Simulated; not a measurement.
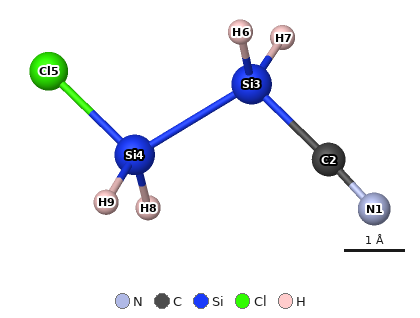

**Figure 1.** The input geometry (ball-and-stick view, seen at a tilt; atoms are numbered from 1 in the order of the input). Bond lengths as drawn: Cl–Si 2.06 Å, C–N 1.15 Å, C–Si 1.85 Å, H–Si 1.48 Å and Si–Si 2.34 Å.

Molecular dynamics of CH₄ClNSi₂ (part 1 of 2)

- system: CH₄ClNSi₂, SMILES N#C[SiH2][SiH2]Cl
- method: RKS r2SCAN-d4/def2-SVP

The geometry comes from this level: PBE0-D4/def2-TZVP. Figures and captions count atoms from 1; the log counts them from 0 in places.

**Input**
```yaml
crystal:
  periodic: [false, false, false]
  atoms:
    - {symbol: N, position_ang: [2.183038, -1.865803, 1.264678]}
    - {symbol: C, position_ang: [1.722345, -0.990042, 0.674100]}
    - {symbol: Si, position_ang: [0.896937, 0.381183, -0.252046]}
    - {symbol: Si, position_ang: [-1.412157, 0.046170, -0.050082]}
    - {symbol: Cl, position_ang: [-2.336451, 1.570180, -1.079237]}
    - {symbol: H, position_ang: [1.329658, 1.655580, 0.367093]}
    - {symbol: H, position_ang: [1.349747, 0.298307, -1.660141]}
    - {symbol: H, position_ang: [-1.812795, -1.247669, -0.651378]}
    - {symbol: H, position_ang: [-1.831922, 0.105795, 1.369912]}
basis:
  gaussian: {orbitals: def2-SVP}
hamiltonian: {xc: {name: r2SCAN}, dispersion: d4}
md: {timestep: 0.5 fs, n_steps: 30, ensemble: nvt_langevin, temperature: 700, initial_velocities: maxwell_boltzmann, friction: 0.01, seed: 696}
```

Machine: 4 threads of Arm Neoverse V2, 23 GiB of memory available, shared host.

Command:
```bash
dft run in.yaml --threads 4 --pin off --events-out ev --progress --plain --max-ram 10444MiB
```

**Output**
```
Functional definition: r2SCAN
  name "r2SCAN"
  cite "Furness, Kaplan, Ning, Perdew & Sun, J. Phys. Chem. Lett. 11, 8208 (2020) doi:10.1021/acs.jpclett.0c02405"
  cite "Furness, Kaplan, Ning, Perdew & Sun, J. Phys. Chem. Lett. 11, 9248 (2020) doi:10.1021/acs.jpclett.0c03077"
  parent r2scan
  parameter k0 = 0.174
  parameter k1 = 0.065
  parameter a1 = 4.9479
  exchange = r2scan_x(k0 = k0, k1 = k1, a1 = a1)
  correlation = r2scan_c
1149 factors; their error is unknown
mean field evaluation 1: about -30852.6030 eV, gradient 3.8e1 eV
mean field evaluation 2: about -30840.0564 eV, gradient 7.7e1 eV
mean field evaluation 4: about -30856.1333 eV, gradient 4.7e0 eV
mean field evaluation 8: about -30856.1071 eV, gradient 1.5e-1 eV
mean field evaluation 16: about -30856.1072 eV, gradient 4.0e-5 eV
mean field -30856.10719258 eV, -1133.9410243066 hartree, gradient 4.0e-5 eV, S^2 0.000000; 0 other end points of the search recorded, 0 dependent functions left out
the calculation of the forces begins
reference -30856.10720176 eV, -1133.9410246442 hartree; 31, 31 occupied and 71, 71 virtual orbitals, 1149 factors
md step     0: t =     0.00 fs  T =   622.2 K  F+E_penalty+E_count = -30856.16518381 eV  E_kin = 0.723856 eV  (28 SCF iters)
these checks for a lower state are left out or cut short: starts, cluster_reference, orbital_swaps, neighbouring_geometries, increment
1149 factors; their error is unknown
mean field -30856.10715942 eV, -1133.9410230879 hartree, gradient 1.8e-5 eV, S^2 0.000000; 0 other end points of the search recorded, 0 dependent functions left out
the calculation of the forces begins
reference -30856.10716861 eV, -1133.9410234257 hartree; 31, 31 occupied and 71, 71 virtual orbitals, 1149 factors
md step     1: t =     0.50 fs  T =   631.8 K  F+E_penalty+E_count = -30856.16514280 eV  E_kin = 0.734998 eV  (30 SCF iters)
[... from here on the SCF iterations and repeated set-up lines of each step are left out, up to the last step ...]
md step     2: t =     1.00 fs  T =   659.8 K  F+E_penalty+E_count = -30856.15681953 eV  E_kin = 0.767522 eV  (30 SCF iters)
md step     3: t =     1.50 fs  T =   651.2 K  F+E_penalty+E_count = -30856.14212437 eV  E_kin = 0.757599 eV  (30 SCF iters)
md step     4: t =     2.00 fs  T =   601.0 K  F+E_penalty+E_count = -30856.12411433 eV  E_kin = 0.699201 eV  (31 SCF iters)
md step     5: t =     2.50 fs  T =   574.3 K  F+E_penalty+E_count = -30856.10340909 eV  E_kin = 0.668048 eV  (30 SCF iters)
md step     6: t =     3.00 fs  T =   564.6 K  F+E_penalty+E_count = -30856.08021965 eV  E_kin = 0.656856 eV  (31 SCF iters)
md step     7: t =     3.50 fs  T =   504.4 K  F+E_penalty+E_count = -30856.05486310 eV  E_kin = 0.586817 eV  (30 SCF iters)
md step     8: t =     4.00 fs  T =   476.5 K  F+E_penalty+E_count = -30856.02768855 eV  E_kin = 0.554294 eV  (31 SCF iters)
md step     9: t =     4.50 fs  T =   477.8 K  F+E_penalty+E_count = -30855.99974144 eV  E_kin = 0.555810 eV  (31 SCF iters)
md step    10: t =     5.00 fs  T =   458.0 K  F+E_penalty+E_count = -30855.97101916 eV  E_kin = 0.532816 eV  (31 SCF iters)
md step    11: t =     5.50 fs  T =   449.2 K  F+E_penalty+E_count = -30855.94291610 eV  E_kin = 0.522587 eV  (30 SCF iters)
md step    12: t =     6.00 fs  T =   407.5 K  F+E_penalty+E_count = -30855.91851655 eV  E_kin = 0.474096 eV  (31 SCF iters)
md step    13: t =     6.50 fs  T =   369.7 K  F+E_penalty+E_count = -30855.90021214 eV  E_kin = 0.430103 eV  (31 SCF iters)
md step    14: t =     7.00 fs  T =   364.4 K  F+E_penalty+E_count = -30855.88678534 eV  E_kin = 0.423890 eV  (31 SCF iters)
md step    15: t =     7.50 fs  T =   346.6 K  F+E_penalty+E_count = -30855.87613672 eV  E_kin = 0.403220 eV  (30 SCF iters)
md step    16: t =     8.00 fs  T =   352.3 K  F+E_penalty+E_count = -30855.86568307 eV  E_kin = 0.409868 eV  (31 SCF iters)
md step    17: t =     8.50 fs  T =   371.8 K  F+E_penalty+E_count = -30855.85312216 eV  E_kin = 0.432571 eV  (31 SCF iters)
md step    18: t =     9.00 fs  T =   381.2 K  F+E_penalty+E_count = -30855.83932425 eV  E_kin = 0.443446 eV  (28 SCF iters)
md step    19: t =     9.50 fs  T =   373.5 K  F+E_penalty+E_count = -30855.82475433 eV  E_kin = 0.434496 eV  (31 SCF iters)
md step    20: t =    10.00 fs  T =   364.4 K  F+E_penalty+E_count = -30855.80973971 eV  E_kin = 0.423952 eV  (31 SCF iters)
md step    21: t =    10.50 fs  T =   372.3 K  F+E_penalty+E_count = -30855.79563021 eV  E_kin = 0.433065 eV  (31 SCF iters)
md step    22: t =    11.00 fs  T =   403.0 K  F+E_penalty+E_count = -30855.78402949 eV  E_kin = 0.468837 eV  (31 SCF iters)
md step    23: t =    11.50 fs  T =   419.6 K  F+E_penalty+E_count = -30855.77747169 eV  E_kin = 0.488171 eV  (31 SCF iters)
md step    24: t =    12.00 fs  T =   410.2 K  F+E_penalty+E_count = -30855.77727654 eV  E_kin = 0.477173 eV  (31 SCF iters)
md step    25: t =    12.50 fs  T =   421.5 K  F+E_penalty+E_count = -30855.78028193 eV  E_kin = 0.490304 eV  (31 SCF iters)
md step    26: t =    13.00 fs  T =   425.4 K  F+E_penalty+E_count = -30855.78626947 eV  E_kin = 0.494866 eV  (32 SCF iters)
md step    27: t =    13.50 fs  T =   472.2 K  F+E_penalty+E_count = -30855.79874111 eV  E_kin = 0.549362 eV  (31 SCF iters)
md step    28: t =    14.00 fs  T =   454.8 K  F+E_penalty+E_count = -30855.81780105 eV  E_kin = 0.529067 eV  (30 SCF iters)
md step    29: t =    14.50 fs  T =   474.0 K  F+E_penalty+E_count = -30855.83996145 eV  E_kin = 0.551471 eV  (30 SCF iters)
these checks for a lower state are left out or cut short: starts, cluster_reference, orbital_swaps, neighbouring_geometries, increment
1149 factors; their error is unknown
mean field -30855.80494750 eV, -1133.9299170048 hartree, gradient 1.5e-5 eV, S^2 0.000000; 0 other end points of the search recorded, 0 dependent functions left out
the calculation of the forces begins
reference -30855.80495669 eV, -1133.9299173426 hartree; 31, 31 occupied and 71, 71 virtual orbitals, 1149 factors
1149 factors; their error is unknown
mean field evaluation 256: about -30855.8049 eV, gradient 3.0e-2 eV
mean field -30855.80494750 eV, -1133.9299170048 hartree, gradient 1.5e-5 eV, S^2 0.000000; 1 other end points of the search recorded, 0 dependent functions left out
the calculation of the forces begins
reference -30855.80495669 eV, -1133.9299173426 hartree; 31, 31 occupied and 71, 71 virtual orbitals, 1149 factors
md step    30: t =    15.00 fs  T =   482.8 K  F+E_penalty+E_count = -30855.86233483 eV  E_kin = 0.561697 eV  (28 SCF iters)
```

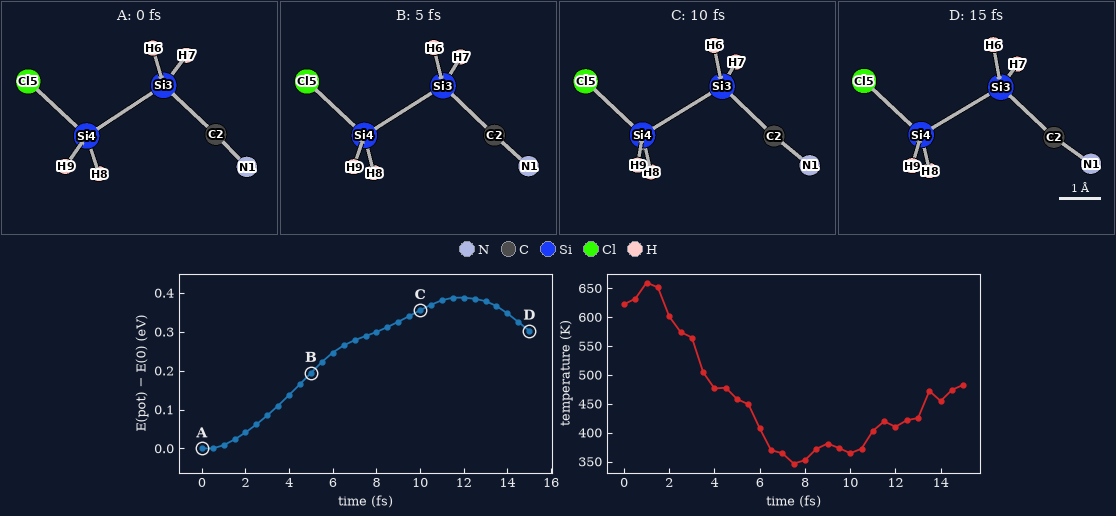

**Figure 2.** Frames of the molecular dynamics (ball-and-stick, seen at a tilt) above the curves, on which the letters mark them. The trajectory kept here has 31 frames over 15 fs. The temperature starts at 622 K, ranges from 347 to 660 K and averages 408 K over the second half. The potential energy ends 0.303 eV above its first value. After an unweighted best fit of the last frame on the first, the root-mean-square displacement is 0.16 Å.

```
Total energy: -30855.86234402 eV, -1133.9320262881 hartree
Atom 0 at     2.428606    -1.820300     1.253496 Å, force     0.793763    -1.240000     0.835110 eV/Å
Atom 1 at     1.776736    -0.987713     0.795546 Å, force    -1.075005     1.848600    -1.436475 eV/Å
Atom 2 at     0.893184     0.386216    -0.179502 Å, force    -0.374896    -0.884521    -0.450780 eV/Å
Atom 3 at    -1.451554     0.038339    -0.115276 Å, force     1.289956    -0.821341     0.823676 eV/Å
Atom 4 at    -2.380175     1.540189    -1.077490 Å, force    -0.590522     1.112378    -0.372016 eV/Å
Atom 5 at     1.361933     1.693152     0.318912 Å, force     0.039823     0.172510     0.104772 eV/Å
Atom 6 at     1.122715     0.216571    -1.655576 Å, force     0.539314     0.028665     0.243347 eV/Å
Atom 7 at    -1.882518    -1.191096    -0.806777 Å, force     0.095629    -0.322326     0.012935 eV/Å
Atom 8 at    -1.614613    -0.066642     1.349752 Å, force    -0.718063     0.106035     0.239430 eV/Å
Dipole moment:    -0.364667     0.374937    -0.216346 e Å
```

**Trajectory as extended XYZ (Å, eV, eV/Å), 31 frames, from step=0 to step=30**
```
9
Properties=species:S:1:pos:R:3:forces:R:3 step=0 time_fs=0.0 energy=-30856.16518 temperature=622.2
N     2.1830   -1.8658    1.2647    0.6666  -1.2662   0.8541
C     1.7223   -0.9900    0.6741   -0.5858   1.1132  -0.7510
Si    0.8969    0.3812   -0.2520   -0.0666  -0.0157   0.0101
Si   -1.4122    0.0462   -0.0501    0.1196  -0.1500   0.1020
Cl   -2.3365    1.5702   -1.0792   -0.1540   0.3185  -0.2148
H     1.3297    1.6556    0.3671    0.0217   0.1479   0.0411
H     1.3497    0.2983   -1.6601    0.0233   0.0185  -0.1523
H    -1.8128   -1.2477   -0.6514   -0.0116  -0.1424  -0.0331
H    -1.8319    0.1058    1.3699   -0.0134  -0.0239   0.1438
9
Properties=species:S:1:pos:R:3:forces:R:3 step=1 time_fs=0.5 energy=-30856.16514 temperature=631.8
N     2.1915   -1.8642    1.2649    0.5937  -1.1244   0.7620
C     1.7225   -0.9891    0.6771   -0.5062   0.9744  -0.6855
Si    0.8973    0.3820   -0.2494   -0.0692  -0.0433  -0.2213
Si   -1.4151    0.0464   -0.0533    0.2170  -0.0820   0.3656
Cl   -2.3379    1.5684   -1.0798   -0.1882   0.3676  -0.2108
H     1.3322    1.6544    0.3712    0.0222   0.1552   0.0346
H     1.3378    0.3010   -1.6747   -0.0047   0.0262   0.0768
H    -1.8177   -1.2371   -0.6576   -0.0448  -0.2637  -0.0755
H    -1.8102    0.0936    1.3848   -0.0198  -0.0100  -0.0459
9
Properties=species:S:1:pos:R:3:forces:R:3 step=2 time_fs=1.0 energy=-30856.15682 temperature=659.8
N     2.2001   -1.8629    1.2651    0.4973  -0.9456   0.6454
C     1.7225   -0.9882    0.6801   -0.4019   0.7983  -0.5932
Si    0.8976    0.3828   -0.2467   -0.0998  -0.0963  -0.4359
Si   -1.4181    0.0465   -0.0564    0.3235  -0.0291   0.6137
Cl   -2.3395    1.5666   -1.0802   -0.2230   0.4186  -0.2072
H     1.3339    1.6525    0.3736    0.0329   0.1890   0.0423
H     1.3243    0.3027   -1.6879   -0.0160   0.0325   0.2698
H    -1.8231   -1.2271   -0.6651   -0.0743  -0.3705  -0.1079
H    -1.7865    0.0823    1.3996   -0.0387   0.0030  -0.2272
9
Properties=species:S:1:pos:R:3:forces:R:3 step=3 time_fs=1.5 energy=-30856.14212 temperature=651.2
N     2.2088   -1.8618    1.2652    0.3712  -0.7200   0.4989
C     1.7221   -0.9869    0.6834   -0.2634   0.5695  -0.4661
Si    0.8981    0.3835   -0.2440   -0.1473  -0.1396  -0.6324
Si   -1.4212    0.0466   -0.0593    0.4239  -0.0252   0.8293
Cl   -2.3411    1.5649   -1.0806   -0.2565   0.4690  -0.2023
H     1.3349    1.6511    0.3754    0.0440   0.2203   0.0496
H     1.3096    0.3035   -1.7000   -0.0150   0.0380   0.4382
H    -1.8296   -1.2192   -0.6742   -0.0883  -0.4283  -0.1147
H    -1.7615    0.0711    1.4143   -0.0687   0.0163  -0.4005
9
Properties=species:S:1:pos:R:3:forces:R:3 step=4 time_fs=2.0 energy=-30856.12411 temperature=601.0
N     2.2174   -1.8611    1.2652    0.2348  -0.4835   0.3475
C     1.7216   -0.9855    0.6870   -0.1122   0.3243  -0.3307
Si    0.8987    0.3839   -0.2411   -0.1996  -0.1553  -0.7954
Si   -1.4240    0.0470   -0.0621    0.5003  -0.1067   0.9801
Cl   -2.3427    1.5634   -1.0812   -0.2879   0.5188  -0.1995
H     1.3372    1.6507    0.3771    0.0462   0.2309   0.0481
H     1.2945    0.3041   -1.7105   -0.0026   0.0409   0.5768
H    -1.8382   -1.2157   -0.6845   -0.0718  -0.3993  -0.0806
H    -1.7375    0.0608    1.4267   -0.1073   0.0301  -0.5463
9
Properties=species:S:1:pos:R:3:forces:R:3 step=5 time_fs=2.5 energy=-30856.10341 temperature=574.3
N     2.2256   -1.8604    1.2651    0.0973  -0.2536   0.2028
C     1.7210   -0.9841    0.6908    0.0416   0.0830  -0.1993
Si    0.8998    0.3842   -0.2384   -0.2658  -0.1640  -0.9227
Si   -1.4268    0.0474   -0.0651    0.5747  -0.2209   1.0823
Cl   -2.3445    1.5620   -1.0816   -0.3185   0.5681  -0.1997
H     1.3401    1.6506    0.3782    0.0470   0.2383   0.0463
H     1.2795    0.3043   -1.7185    0.0215   0.0418   0.6767
H    -1.8474   -1.2141   -0.6951   -0.0427  -0.3352  -0.0295
H    -1.7137    0.0518    1.4365   -0.1550   0.0426  -0.6569
9
Properties=species:S:1:pos:R:3:forces:R:3 step=6 time_fs=3.0 energy=-30856.08022 temperature=564.6
N     2.2340   -1.8602    1.2649   -0.0444  -0.0235   0.0610
C     1.7204   -0.9828    0.6948    0.1962  -0.1538  -0.0745
Si    0.9009    0.3844   -0.2361   -0.3323  -0.1658  -1.0105
Si   -1.4294    0.0479   -0.0680    0.6456  -0.3481   1.1547
Cl   -2.3464    1.5607   -1.0820   -0.3476   0.6160  -0.2004
H     1.3433    1.6508    0.3794    0.0440   0.2368   0.0405
H     1.2645    0.3047   -1.7247    0.0547   0.0407   0.7446
H    -1.8566   -1.2134   -0.7063   -0.0075  -0.2557   0.0311
H    -1.6900    0.0436    1.4446   -0.2086   0.0534  -0.7464
9
Properties=species:S:1:pos:R:3:forces:R:3 step=7 time_fs=3.5 energy=-30856.05486 temperature=504.4
N     2.2422   -1.8604    1.2650   -0.2151   0.2511  -0.1066
C     1.7202   -0.9814    0.6988    0.3762  -0.4337   0.0738
Si    0.9019    0.3846   -0.2340   -0.3955  -0.1703  -1.0763
Si   -1.4316    0.0482   -0.0708    0.6965  -0.4925   1.2041
Cl   -2.3482    1.5593   -1.0825   -0.3728   0.6604  -0.2012
H     1.3469    1.6507    0.3800    0.0400   0.2391   0.0367
H     1.2488    0.3054   -1.7295    0.0938   0.0372   0.7899
H    -1.8670   -1.2142   -0.7169    0.0384  -0.1559   0.1005
H    -1.6680    0.0358    1.4511   -0.2615   0.0646  -0.8209
9
Properties=species:S:1:pos:R:3:forces:R:3 step=8 time_fs=4.0 energy=-30856.02769 temperature=476.5
N     2.2502   -1.8606    1.2655   -0.3976   0.5412  -0.2817
C     1.7203   -0.9796    0.7028    0.5671  -0.7306   0.2339
Si    0.9027    0.3847   -0.2319   -0.4559  -0.1721  -1.1280
Si   -1.4337    0.0484   -0.0735    0.7442  -0.6316   1.2420
Cl   -2.3499    1.5578   -1.0830   -0.3974   0.7045  -0.2043
H     1.3506    1.6510    0.3792    0.0357   0.2417   0.0353
H     1.2336    0.3053   -1.7326    0.1351   0.0333   0.8145
H    -1.8775   -1.2154   -0.7259    0.0838  -0.0632   0.1633
H    -1.6472    0.0281    1.4560   -0.3150   0.0769  -0.8750
9
Properties=species:S:1:pos:R:3:forces:R:3 step=9 time_fs=4.5 energy=-30855.99974 temperature=477.8
N     2.2581   -1.8607    1.2661   -0.5777   0.8214  -0.4490
C     1.7208   -0.9777    0.7067    0.7557  -1.0170   0.3911
Si    0.9035    0.3850   -0.2294   -0.5169  -0.1650  -1.1594
Si   -1.4358    0.0484   -0.0759    0.8060  -0.7545   1.2630
Cl   -2.3514    1.5562   -1.0835   -0.4230   0.7481  -0.2090
H     1.3541    1.6528    0.3774    0.0288   0.2335   0.0315
H     1.2187    0.3039   -1.7334    0.1801   0.0308   0.8147
H    -1.8871   -1.2166   -0.7330    0.1226   0.0128   0.2147
H    -1.6259    0.0206    1.4587   -0.3755   0.0900  -0.8975
```

The run behind this (9 atoms in its input) took 60 s of wall time on 4 threads of Arm Neoverse V2. The machine was shared, and the program was a development build.
